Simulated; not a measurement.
# Optical spectrum of SiF4 (model structure), level by level, part 2 of 2

Aim: to see which settings the spectrum of SiF4 (model structure) depends on, and what each costs. The cell was made here by substitution or stacking, whether or not such a phase is known.

DFT, PBE, plane-wave PAW, default files, scalar-relativistic, independent-particle optical response without local fields.

So far. Step 4 (Sum at the mesh points, 14×14×1): The static polarisability stays at 0.398 Å and the least direct gap stays at 7.11 eV, in 68 % of the base run's time. Step 5 (Spin-orbit coupling): The static polarisability stays at 0.398 Å, the least direct gap goes from 7.11 to 7.09 eV and the onset stays at 7.11 eV, at 7.1 times the base run's time.

**7. Cutoff, 600 eV (continued)**

The runs together. Absorbance of the free sheet against photon energy; read off at these points:

```tsv
photon energy (eV)	base run (%)	cutoff, 600 eV (%)
6.50	0	0
7.00	0.0561	0.0549
7.30	0.990	0.990
7.50	0.950	0.951
8.00	0.862	0.863
8.50	0.797	0.797
9.00	1.76	1.76
9.50	1.85	1.85
9.90	2.24	2.25
10.00	2.00	2.01
```

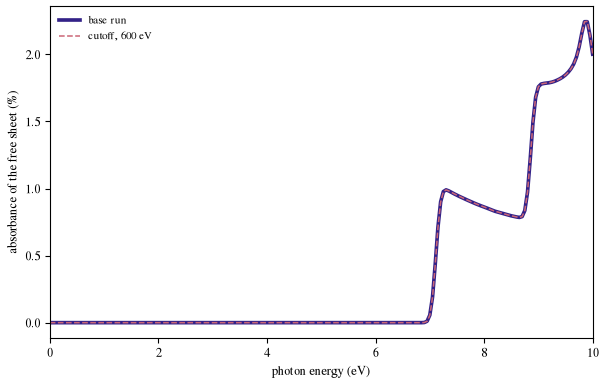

Absorbance of the free sheet against photon energy.

The static polarisability stays at 0.398 Å, the least direct gap stays at 7.11 eV and the onset stays at 7.11 eV, at 1.6 times the base run's time.

**8. Scissors of 0.5 eV**

A scissors shift moves all empty bands up rigidly, as a cheap stand-in for the quasiparticle correction.

The input, input.yaml:

```yaml
crystal:
  lattice:
    - [3.6059301811, 0.0, 0.0]
    - [3.6059301811, 3.6059301811, 0.0]
    - [0.0, 0.0, 18.19]
  atoms:
    - { symbol: Si, position: [0.0, 0.0, 0.5] }
    - { symbol: F, position: [0.5, 0.5, 0.5] }
    - { symbol: F, position: [0.5, 0.0, 0.5] }
    - { symbol: F, position: [0.0, 0.0, 0.5876694893] }
    - { symbol: F, position: [0.0, 0.0, 0.4123305107] }
kpoints:
  mp_grid: { grid: [10, 10, 1] }
scf:
  occupations: { method: fixed }
hamiltonian:
  xc: pbe
  pseudopotentials: { kind: paw }
output:
  optics:
    e_range: [0, 10]
    de: 0.05
    sigma: 0.1
    scissors: 0.5
    nscf_kmesh: { grid: [14, 14, 1] }
    bands: { spectra_wanted_up_to: 10 }
```

Started as:

```sh
dft run input.yaml --threads 4 --pin off --max-ram 8192MiB --backend cpu --events-out ev --progress --plain --runs-dir out
```

Numbers of over 12 decimals in the logs are rounded to 6 here.

The program printed:

```text
[...]
Crystal: 5 atoms, lattice volume = 236.520 Å³
Basis set: ecut = 420 eV, 4581 PW (Γ)
Bands: 21, of which v1, the nominal top of the filled ones, is band 16 counted from 1 (15 counted from 0)
[...]
k-points: 21 of 100
[...]
SCF 1 converged in 9 iterations: F = -3872.845156 eV  dr2 = 1.64e-13
[...]
SCF converged after 9 iterations
Free energy (F): -3872.845156 eV
[...]
Fermi energy:    -7.937015 eV
[...]
(head of the table of spectra)
# eps_inf(xx yy zz) = 1.266728 1.266728 1.266493
# eps_inf_bands = all
# eps_inf_summed_bands(xx yy zz) = 1.146375 1.146375 1.128400
# eps_inf_completed(xx yy zz) = 1.266728 1.266728 1.266493
# k_sum = mesh_cells
# eps2_relative_error = 0.0016
# eps_inf_relative_error = 0.0089
# f_sum_n_eff(xx yy zz) = 4.997838 4.997838 3.819814 of n_electrons = 32.000000
# f_sum_n_eff_momentum_only(xx yy zz) = 5.834776 5.834776 4.866613
# n_bands = 26
# n_bands_set_by = photon_energy
# valid_up_to_ev = 14.742606
# evaluated_top_ev = 40.200000
# all_electron_strengths = true
# band_completion = completed
# lanczos_steps = 12
# wanted_up_to_ev = 10.000000
# change_inside_cells = 0.0013 (estimated)
```

It took 7.5 s on 4 threads of Intel Xeon 6975P-C (Granite Rapids), shared host; peak memory 0.81 GiB.

Read-outs, printed or worked out from the files:

```
static polarisability along x                         : 0.3861 Å
onset (0.5 % absorbance, or the direct gap if higher) : 7.613 eV
least direct gap on the mesh                          : 7.613 eV
bands summed                                          : 26
spectra valid up to                                   : 14.74 eV
electrons in the f-sum                                : 4.998
```

The runs together. Absorbance of the free sheet against photon energy; read off at these points:

```tsv
photon energy (eV)	base run (%)	scissors of 0.5 eV (%)
6.50	0	0
7.00	0.0561	0
7.30	0.990	5.1e-6
7.50	0.950	0.0601
8.00	0.862	1.01
8.50	0.797	0.916
9.00	1.76	0.843
9.50	1.85	1.85
9.90	2.24	1.91
10.00	2.00	1.94
```

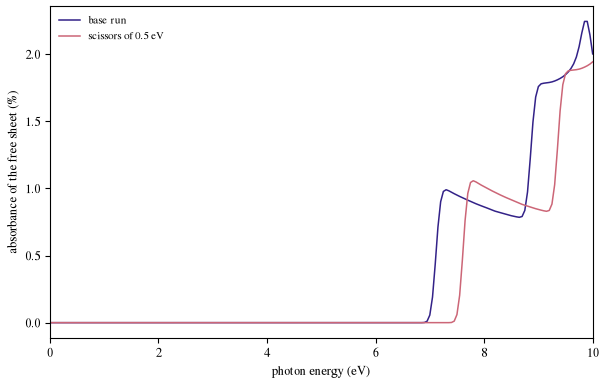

Absorbance of the free sheet against photon energy.

The static polarisability goes from 0.398 to 0.386 Å, the least direct gap goes from 7.11 to 7.61 eV and the onset goes from 7.11 to 7.61 eV, at about the same cost.

**9. Runs side by side**

Missteps, static runs and runs along another axis are left out of this table.

Times are for 4 threads of Intel Xeon 6975P-C (Granite Rapids), shared host. Results by setting:

```tsv
no.	run	static polarisability along x (Å)	least direct gap on the mesh (eV)	time	memory (GiB)
1	spectrum	0.3978	7.113	7.4 s	0.84
2	sum at the mesh points, 14×14×1 (k not converged)	0.3979	7.113	5 s	0.71
3	spin-orbit coupling	0.3979	7.095	52 s	2.0
4	cutoff, 600 eV	0.3978	7.114	12 s	1.1
5	scissors of 0.5 eV	0.3861	7.613	7.5 s	0.81
```

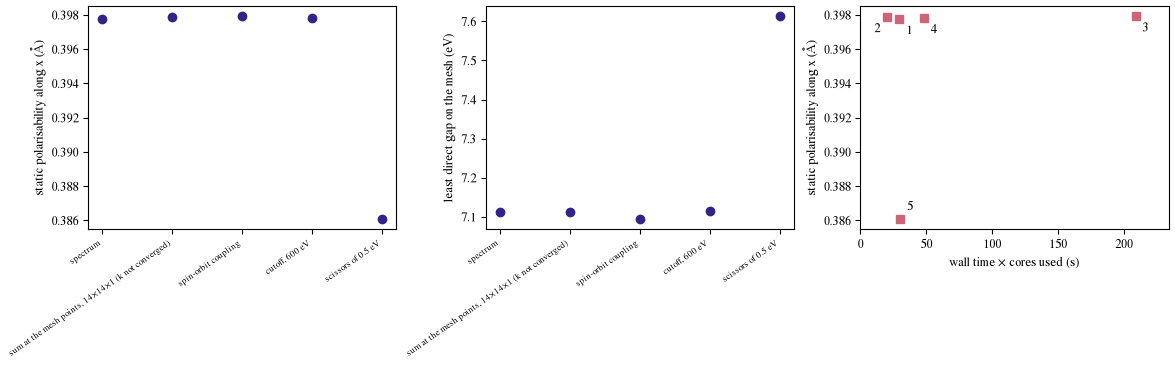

The series as plots; the last panel sets the first result against cost, with the runs numbered as in the table.

**10. What came out**

```yaml
static_polarisability_along_x: 0.398 Å
onset_0p5_absorbance_or_the_direct_gap_if_higher: 7.11 eV
strongest_absorbance_peak: 9.88 eV
peak_absorbance: 2.26 %
```

The static polarisability, missteps apart, moves most in “scissors of 0.5 eV” (-3 %). It changes by under 1 % in “spin-orbit coupling”, “sum at the mesh points, 14×14×1” and “cutoff, 600 eV”. In the base run the highest peak of the absorbance is 2.3 % of normally incident light, at 9.88 eV (E ∥ x, up to 10 eV). Across the runs of step 9 the static polarisability along x runs from 0.386 Å (scissors of 0.5 eV) to 0.398 Å (spin-orbit coupling), while the wall time spans a factor of 10. Excitons and phonon-assisted transitions are missing, and so are local fields; PBE gaps are as a rule too small, which pulls the onset down and the polarisability up. In the base run ε includes the program's bounded estimate of what the bands above those summed add. In the base run the cell is 18.2 Å high, and the in-plane polarisability is (ε − 1) times that height over 4π; a run in another cell uses its own height.

[Logs are printed without paths, hosts, clocks, repeated set-up lines and the standing remarks that a program may print on its own settings, such as how far it seeks lower states.]

[Hosts, paths, dates, database ids (printed as entryN), source tags and the programs' standing remarks are cut or masked in the printed files.]
